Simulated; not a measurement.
# MgF2 (P4_2/mnm): Na_Mg, q = −1, part 2 of 2

Wanted: the geometry of Na_Mg at charge −1 in MgF2 (P4_2/mnm), and the states that it brings. We take a cell of 72 host atoms with 1 Mg taken out and 1 Na put in.

Plane-wave PAW DFT, PBEsol; relaxation and single points of a defect supercell at fixed charge in a uniform background.

So far: The starting structure; Geometry, PBEsol.

## Step 3: Single point

Level of this step: plane-wave PAW DFT, PBEsol; single point of a charged defect supercell on the structure relaxed with PBEsol; PAW set soft_1.

The relaxed structure is kept and the sampling changed to a 2×2×2 shifted mesh. This run also reports how far each state near the gap is spread.

The sampling is now a 2×2×2 shifted mesh.

qm1.point/input.yaml

```yaml
crystal:
  checkpoint: "../qm1.relax.run"
  host: checkpoint
total_charge: -1
basis:
  ecutwfc: 420
  xc_grid: 2
hamiltonian:
  xc: pbesol
  pseudopotentials: { kind: paw, paw: { folder: soft_1 }, xc_functional: pbe }
kpoints:
  mp_grid: { grid: [2, 2, 2], shift: [0.5, 0.5, 0.5] }
scf:
  occupations: { method: fermi_dirac, width: 0.01 }
  max_iter: 100
output:
  forces: true
  eigenvalues: true
  charged_corrections:
    epsilon: [2.03, 2.03, 2.06]
    static_epsilon: [5.73, 5.73, 4.84]
    defect_position: [0.5, 0.5, 0.666667]
  eigenstates: { localisation: true }
  populations: true
  band_densities: [{ bands: [v1, v1] }, { bands: [c1, c1] }]
  write_density: true
  write_potential: true
  volumetric_format: npy
checkpoint:
  read: "../qm1.relax.run"
  write: "../qm1.point.run"
  compress: false
  write_wavefunctions: false
  write_every: 100000
```

The run is started by

```bash
dft run input.yaml --threads 4 --pin off --max-ram 15073MiB --backend cpu --events-out ev --progress --plain --runs-dir out
```

Numbers of over 12 decimals in the logs are rounded to 6 here.

Output:

```text
[...]
crystal.checkpoint: the structure is that of <dir>, a `relax` run, at its step 5: its result, under pbesol at a charge of -1 e; 72 atoms read, 0 with a starting moment; crystal.structure_sha256 for this input is
[...]
Crystal: 72 atoms, lattice volume = 791.292 Å³
Basis set: ecut = 420 eV, 15483 PW (Γ), exchange–correlation on 128×128×128 points (8 copies of the dense FFT grid, shifted against one another)
Bands: 360, of which v1, the nominal top of the filled ones, is band 288 counted from 1 (287 counted from 0)
Symmetry: 1 space group operations
[...]
k-points: 4 of 8 (time reversal used)
[...]
Stability of the state it starts from, as read at its close in the unpolarized treatment: not read negative (Ritz values of 1 − χ₀K, real part plus size of imaginary part, from 1.1 to 1.2, by its mixing steps under no symmetry)
[...]
iter 1 solved again at ethr=3.04e-8 eV; its pass at ethr=3.10e-3 eV (dr2=1.75e-4 eV) is discarded
[...]
SCF iter   3: F=-83986.244062 eV  HF=-83986.244062 eV  |F-HF|=5.37e-9  |Δ(HF+E_count)|=   5.21e-7  Δρ=2.08e-6  dr2=1.62e-8  ethr=1.74e-11  ⟨swp⟩=11.5  Hψ=9648  notcnv=0
SCF 1 converged in 3 iterations: F = -83986.244062 eV  dr2 = 1.62e-8
[...]
SCF converged after 3 iterations
Free energy (F): -83986.244062 eV
[...]
Internal energy: -83986.244062 eV  (E = F + TS)
E sigma→0 (E₀):  -83986.244062 eV
Fermi energy:    5.969123 eV
[...]
--- Forces (eV/Å), atoms counted from 1 ---
  atom   1  Mg    -0.00235097    -0.00067826    -0.00023233
  atom   2  Mg     0.00089506    -0.00080251    -0.00009195
  [... 12 atoms left out ...]
  atom  15  F      0.00104416    -0.00039739     0.00005683
  [... 12 atoms left out ...]
  atom  28  F     -0.00299676     0.00199752    -0.00007468
  [... 5 atoms left out ...]
  atom  34  F     -0.00268415     0.00179122     0.00120308
  [... 13 atoms left out ...]
  atom  48  F      0.00287655    -0.00263506     0.00120502
  [... 2 atoms left out ...]
  atom  51  F      0.00025307     0.00094702     0.00008376
  [... 2 atoms left out ...]
  atom  54  F      0.00140579    -0.00144983    -0.00058273
  [... 1 atom left out ...]
  atom  56  Mg     0.00090036     0.00035614     0.00295555
  [... 5 atoms left out ...]
  atom  62  Mg    -0.00002003    -0.00082267    -0.00387337
  [... 5 atoms left out ...]
  atom  68  Na    -0.00109602    -0.00000547    -0.00012377
  [... 2 atoms left out ...]
  atom  71  F      0.00010358     0.00088729    -0.00108327
  [... 1 atom left out ...]
  max |Σ_I F_I| component: 1.70e-5 eV/Å
[...]
F Makov-Payne    = n/a  (the rows are of the electrons' constant alone; dft place-levels tells what screens the charge)
[...]
--- Band table (eV) ---
[...]
[... further k-points left out ...]
--- Löwdin populations: 72 sites ---
  site symbol       q [e]
     0     Mg      8.3464
     1     Mg      8.3465
  [... 12 atoms left out ...]
    14      F      7.7789
  [... 12 atoms left out ...]
    27      F      7.7825
  [... 5 atoms left out ...]
    33      F      7.7825
  [... 13 atoms left out ...]
    47      F      7.7825
  [... 2 atoms left out ...]
    50      F      7.7758
  [... 2 atoms left out ...]
    53      F      7.7825
  [... 1 atom left out ...]
    55     Mg      8.3425
  [... 5 atoms left out ...]
    61     Mg      8.3425
  [... 5 atoms left out ...]
    67     Na      8.2405
  [... 2 atoms left out ...]
    70      F      7.7789
  [... 1 atom left out ...]
  spilling = 0.004294 (of n_electrons = 576.000000)
--- Band densities, each state counted as filled ---
  window                                       electrons  max residual (eV)  cut levels
  bands: [v1, v1]                               2.000000             1.8e-9           0
  bands: [c1, c1]                               2.000000             3.1e-4           0
```

Run time: 79 s. Hardware: 4 threads of Arm Neoverse V1, shared host; peak memory 4.9 GiB; 5.2 min of CPU time.

Under PBEsol at a 2×2×2 shifted mesh the largest force component on this structure is 0.00 eV/Å.

From eigenstates.tsv, first k-point; energies on the run's zero. The participation number counts the atoms that a state is spread over, of 72; bands count from 0.

```tsv
spin	band	energy (eV)	occupation	participation	largest share on	share
both	282	2.011	2.00	8.9	F54	0.16
both	283	2.080	2.00	7.3	F34	0.18
both	284	2.143	2.00	7.3	F71	0.24
both	285	2.156	2.00	9.4	F48	0.16
both	286	2.168	2.00	7.5	F28	0.18
both	287	2.281	2.00	10.6	F28	0.13
both	288	9.658	0.00	69.4	F11	0.02
both	289	10.845	0.00	55.4	F33	0.03
both	290	10.921	0.00	53.7	F3	0.03
both	291	10.998	0.00	57.0	F11	0.04
both	292	11.908	0.00	62.4	F3	0.03
```

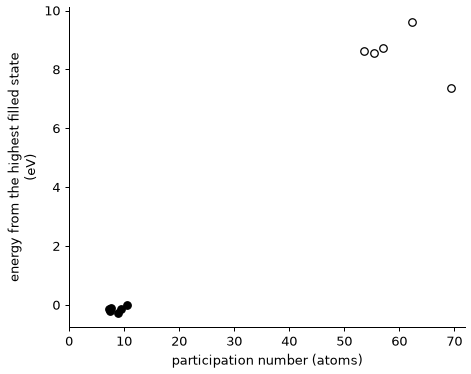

States next to the filling edge at the first k-point: energy against spread. Filled marks are occupied, open marks empty.

Under PBEsol at the first k-point of a 2×2×2 shifted mesh, the highest filled state is spread over 11 of 72 atoms, and the lowest empty one, 7.38 eV above it, is spread over 69 of 72 atoms.

Valence electrons by atom (Löwdin), nearest atoms first, with the excess over far atoms of the same element, which can also hold differences between inequivalent host sites (the log counts sites from 0):

```tsv
atom	distance from the centre (Å)	electrons	excess
Na68	0.01	8.241	-
F71	2.12	7.779	0.001
F15	2.13	7.779	0.001
F54	2.19	7.783	0.005
F34	2.19	7.782	0.005
F48	2.20	7.783	0.005
F28	2.21	7.782	0.005
Mg56	3.05	8.343	-0.004
```

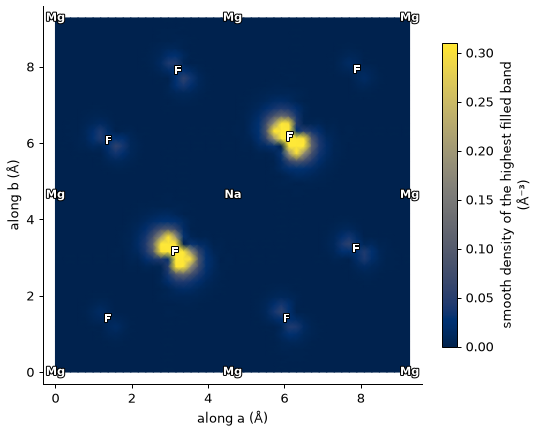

Smooth density of the highest filled band in the ab plane at fractional z = 0.667, through the centre, with atoms of Mg and F and Na within 0.45 Å of it.

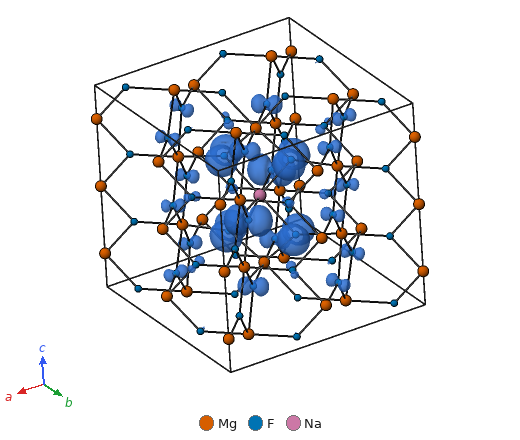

Surface of smooth density of the highest filled band = 0.021 Å⁻³, which holds about 70 % of the integral of its size.

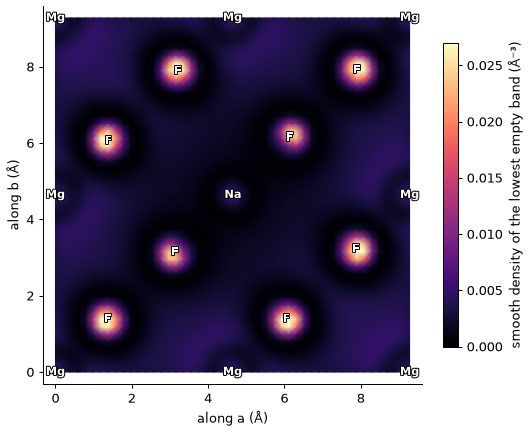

Smooth density of the lowest empty band in the ab plane at fractional z = 0.667, through the centre, with atoms of Mg and F and Na within 0.45 Å of it.

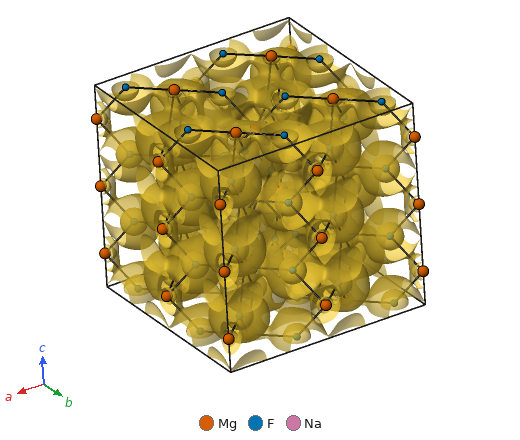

Surface of smooth density of the lowest empty band = 0.0025 Å⁻³, which holds about 70 % of the integral of its size.

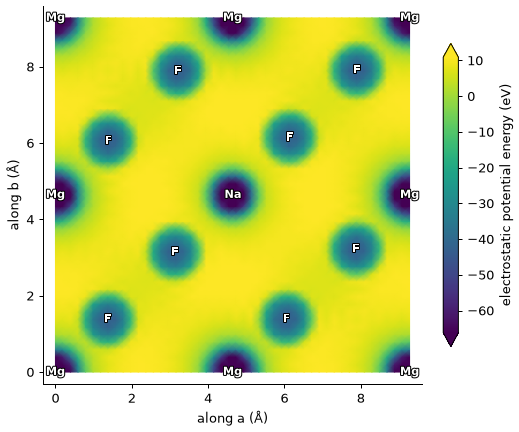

Electrostatic potential energy in the ab plane at fractional z = 0.667, through the centre, with atoms of Mg and F and Na within 0.45 Å of it. With pseudopotentials it is smooth inside the atoms' cores, unlike the true potential.

From the caveats of place-levels on the PBEsol run of this state at a 2×2×2 shifted mesh, each cut to its opening words:

- charge −1: it parts from the run at its places by a charge that spreads by about 3.1 Å along one vector (1.6 Å or more is wide), by its potential at epsilon [2.03, 2.03, [...]

## Step 4: Outcome

| Item | Value |
| --- | --- |
| charge | −1 |
| total moment | none, the run has no spin polarisation |
| energy gained in the first finished relaxation of this state as set up | 1.60 eV, from the randomly displaced start |
| largest displacement from the ideal sites | 0.20 Å |
| neighbours of Na68 | F 2.13, F 2.13, F 2.20, F 2.20, F 2.20, F 2.20 Å |
| move of Na68 off its site | 0.00 Å |
| highest filled state at the first k-point | spread over 11 of 72 atoms |
| lowest empty state at the first k-point | 7.38 eV above it, spread over 69 of 72 atoms |

In words: At charge −1 the cell relaxes by 1.60 eV from its start (a figure that depends in part on that start) in its first finished relaxation; after the last one (PBEsol) atoms stand up to 0.20 Å from the ideal sites; at the first k-point the highest filled state is spread over 11 of 72 atoms and the lowest empty one lies 7.38 eV above it. place-levels (PBEsol) holds charge −1 at 0 μB, and puts (0/−1) at 0.43 eV above the valence top, with a gap of 6.89 eV. The energy fell by 1.601 eV from the randomly displaced start; against the sites as typed, F48 ends farthest off, by 0.20 Å, once the mean shift is taken out. Against a neutral run at the same places, place-levels reads the difference in charge as wide (3.06 Å where it is widest against the cell, wide from 1.59 Å); the carrier so read can be that of either run. What this leaves open: PBEsol makes the gap too small and tends to spread out bound carriers.

[Logs are printed without paths, hosts, clocks, repeated set-up lines and the standing remarks that a program may print on its own settings, such as how far it seeks lower states.]

[Hosts, paths, dates, database ids (printed as entryN), source tags and the programs' standing remarks are cut or masked in the printed files.]

[A defect's name tells the site on which it was built; relaxed atoms can leave that site.]

[For some hosts the program warned that the k-mesh of the response run may be too coarse for force constants and the static dielectric constant; such warnings are not shown here.]
